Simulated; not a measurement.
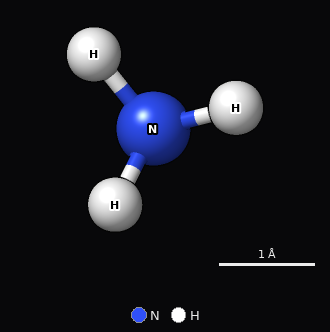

Figure 1. The structure as given in the input (ball-and-stick view, seen at a tilt). Bond lengths as drawn: H–N 1.01 Å.

Geometry relaxation, with input and output: NH$_{3}$

NH$_{3}$, computed with RKS PBE0-D4/def2-TZVP.

Figures and captions count atoms from 1; the log counts them from 0 in places.

Input file:
```yaml
crystal:
  periodic: [false, false, false]
  atoms:
    - {symbol: N, position_ang: [0.031761, 0.031384, -1.690676]}
    - {symbol: H, position_ang: [0.377269, -0.838930, -2.075939]}
    - {symbol: H, position_ang: [-0.890311, 0.186059, -2.079850]}
    - {symbol: H, position_ang: [0.630797, 0.770793, -2.036843]}
basis:
  gaussian: {orbitals: def2-TZVP}
hamiltonian: {xc: pbe0, dispersion: d4}
relax: {f_tol: 0.005, max_steps: 200}
```

Machine: 4 threads of Intel Xeon @ 2.50GHz, 31 GiB of memory available, shared host.

Command:
```bash
dft run in.yaml --threads 4 --pin off --events-out ev --progress --plain --max-ram 9574MiB
```

What the program printed:
```
Functional definition: PBE0
  name "PBE0"
  cite "Adamo & Barone, J. Chem. Phys. 110, 6158 (1999) doi:10.1063/1.478522"
  cite "Perdew, Burke & Ernzerhof, Phys. Rev. Lett. 77, 3865 (1996) doi:10.1103/PhysRevLett.77.3865"
  parent pbe
  parameter a = 0.25
  parameter kappa = 0.804
  parameter beta = 0.06672455060314922
  exchange = (1 - a)*pbe_x(kappa = kappa, mu = beta*pi^2/3) + a*exact_x
  correlation = pbe_c(beta = beta)
287 factors; their error is unknown
mean field evaluation 1: about -1532.4602 eV, gradient 5.4e1 eV
mean field evaluation 2: about -1528.0174 eV, gradient 6.8e1 eV
mean field evaluation 4: about -1537.8009 eV, gradient 1.4e-1 eV
mean field evaluation 8: about -1537.7992 eV, gradient 2.2e-1 eV
mean field -1537.79928462 eV, -56.5130813520 hartree, gradient 1.7e-5 eV, S^2 0.000000; 0 other end points of the search recorded, 0 dependent functions left out
the calculation of the forces begins
reference -1537.79930091 eV, -56.5130819507 hartree; 5, 5 occupied and 44, 44 virtual orbitals, 287 factors
relax step   1: F+E_penalty+E_count = -1537.80839847 eV  Δ(F+E_penalty+E_count) = +0.000e0 eV  max|allowed force component| = 1.614e-2 eV/Å  Δτ_max = 0.0000 Å  (21 SCF iters, accepted)
these checks for a lower state are left out or cut short: starts, cluster_reference, orbital_swaps, neighbouring_geometries, increment
287 factors; their error is unknown
mean field evaluation 16: about -1537.8010 eV, gradient 5.2e-5 eV
mean field -1537.79930539 eV, -56.5130821151 hartree, gradient 8.6e-6 eV, S^2 0.000000; 0 other end points of the search recorded, 0 dependent functions left out
the calculation of the forces begins
reference -1537.79932167 eV, -56.5130827136 hartree; 5, 5 occupied and 44, 44 virtual orbitals, 287 factors
relax step   2: F+E_penalty+E_count = -1537.80841925 eV  Δ(F+E_penalty+E_count) = -2.078e-5 eV  max|allowed force component| = 1.235e-2 eV/Å  Δτ_max = 0.0006 Å  (25 SCF iters, accepted)
these checks for a lower state are left out or cut short: starts, cluster_reference, orbital_swaps, neighbouring_geometries, increment
287 factors; their error is unknown
mean field -1537.79930560 eV, -56.5130821229 hartree, gradient 8.6e-6 eV, S^2 0.000000; 0 other end points of the search recorded, 0 dependent functions left out
the calculation of the forces begins
reference -1537.79932187 eV, -56.5130827211 hartree; 5, 5 occupied and 44, 44 virtual orbitals, 287 factors
relax step   3: F+E_penalty+E_count = -1537.80842324 eV  Δ(F+E_penalty+E_count) = -3.989e-6 eV  max|allowed force component| = 1.288e-2 eV/Å  Δτ_max = 0.0014 Å  (25 SCF iters, accepted)
these checks for a lower state are left out or cut short: starts, cluster_reference, orbital_swaps, neighbouring_geometries, increment
287 factors; their error is unknown
mean field evaluation 32: about -1537.7993 eV, gradient 4.9e-5 eV
mean field -1537.79931150 eV, -56.5130823397 hartree, gradient 8.6e-6 eV, S^2 0.000000; 0 other end points of the search recorded, 0 dependent functions left out
the calculation of the forces begins
reference -1537.79932778 eV, -56.5130829380 hartree; 5, 5 occupied and 44, 44 virtual orbitals, 287 factors
relax step   4: F+E_penalty+E_count = -1537.80842727 eV  Δ(F+E_penalty+E_count) = -4.030e-6 eV  max|allowed force component| = 1.044e-4 eV/Å  Δτ_max = 0.0005 Å  (26 SCF iters, accepted)
```

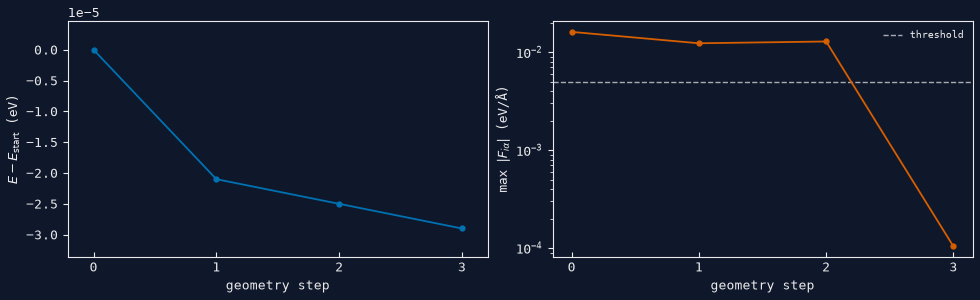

Figure 2. Progress of the relaxation, step by step (the first geometry is step 0 here and step 1 in the log). No atom moves by more than 0.005 Å after the best rigid fit. After 3 geometry steps the energy has fallen by next to nothing (0.0 eV). Largest force component: 0.016 eV/Å at the start, 0.0001 eV/Å at the end.

```
287 factors; their error is unknown
mean field -1537.79931150 eV, -56.5130823397 hartree, gradient 8.6e-6 eV, S^2 0.000000; 1 other end points of the search recorded, 0 dependent functions left out
the calculation of the forces begins
reference -1537.79932778 eV, -56.5130829380 hartree; 5, 5 occupied and 44, 44 virtual orbitals, 287 factors
Total energy: -1537.80844355 eV, -56.5134179364 hartree
Atom 0 at     0.031703     0.031376    -1.689128 Å, force     0.000104    -0.000024    -0.000045 eV/Å
Atom 1 at     0.376951    -0.838156    -2.076454 Å, force    -0.000029     0.000098     0.000033 eV/Å
Atom 2 at    -0.889361     0.185933    -2.080342 Å, force    -0.000096    -0.000024    -0.000015 eV/Å
Atom 3 at     0.630223     0.770153    -2.037384 Å, force     0.000021    -0.000051     0.000027 eV/Å
Dipole moment:     0.007102     0.007445    -0.352475 e Å
```

Trajectory as extended XYZ (Å, eV, eV/Å), 4 frames, from step=1 to step=4:
```
4
Properties=species:S:1:pos:R:3:forces:R:3 step=1 energy=-1537.80840
N     0.0318    0.0314   -1.6907   -0.0050   0.0032   0.0115
H     0.3773   -0.8389   -2.0759   -0.0034   0.0084  -0.0050
H    -0.8903    0.1861   -2.0798    0.0161  -0.0025  -0.0022
H     0.6308    0.7708   -2.0368   -0.0078  -0.0092  -0.0043
4
Properties=species:S:1:pos:R:3:forces:R:3 step=2 energy=-1537.80842
N     0.0317    0.0314   -1.6900   -0.0014   0.0006   0.0123
H     0.3771   -0.8385   -2.0762    0.0000   0.0001  -0.0044
H    -0.8897    0.1860   -2.0800    0.0018  -0.0002  -0.0038
H     0.6305    0.7704   -2.0371   -0.0004  -0.0005  -0.0041
4
Properties=species:S:1:pos:R:3:forces:R:3 step=3 energy=-1537.80842
N     0.0317    0.0314   -1.6886    0.0003   0.0001  -0.0129
H     0.3769   -0.8381   -2.0766   -0.0026   0.0064   0.0044
H    -0.8894    0.1859   -2.0805    0.0068  -0.0011   0.0044
H     0.6302    0.7701   -2.0375   -0.0045  -0.0054   0.0041
4
Properties=species:S:1:pos:R:3:forces:R:3 step=4 energy=-1537.80843
N     0.0317    0.0314   -1.6891    0.0001   0.0000   0.0000
H     0.3770   -0.8382   -2.0765    0.0000   0.0001   0.0000
H    -0.8894    0.1859   -2.0803   -0.0001   0.0000   0.0000
H     0.6302    0.7702   -2.0374    0.0000  -0.0001   0.0000
```

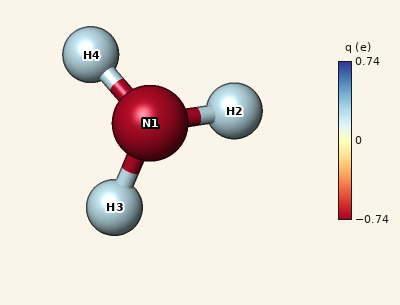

Figure 3. Mulliken charges, as the colour of each atom (ball-and-stick view, seen on its broad side; atoms are numbered from 1 in the order of the input; Mulliken charges depend strongly on the basis). By element: N −0.70 and H +0.23 e.

Results in brief:

- outcome: converged
- total energy: −1537.8084 eV
- mean-field energy: −1537.7993 eV
- dispersion energy: −0.0091 eV
- SCF solution under orbital rotations: stable
- largest force (length of the vector) at the end: under 0.001 eV/Å
- dipole moment: 1.69 D
- wall time: 1.1 s (CPU time 3 s)
- peak memory: 0.43 GiB
